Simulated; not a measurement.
# Heat capacity of W from its phonons

Tungsten (W) in the cubic space group Im3̄m, a = 3.182 Å. The phonons behind the curve were computed with PBE by linear response on a 4 × 4 × 4 mesh of wavevectors (a plane-wave cutoff of 844 eV and 16 × 16 × 16 k-points).

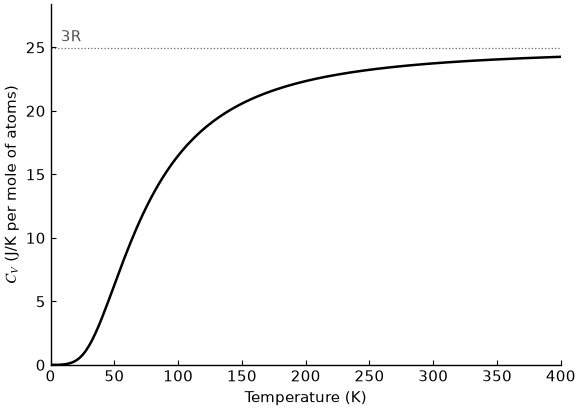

At 300 K the heat capacity is 23.7 J/K per mole of atoms, 95 % of the classical 3R = 24.9. Half of 3R is reached at 75 K and 90 % at 205 K. The highest phonon frequency is 219 cm⁻¹, which corresponds to 315 K: far below that temperature the stiffest modes are hardly excited. The calculation is harmonic and at constant volume, so a measured heat capacity at constant pressure lies somewhat higher at high temperature.

Measured cost: 2.8 min on 8 threads of Intel Xeon at 2.70GHz, shared host (DFPT phonons and electron-phonon coupling, PBE, W, 1 atom, k-mesh 16×16×16, cutoff 843.6 eV, q-mesh 4×4×4).
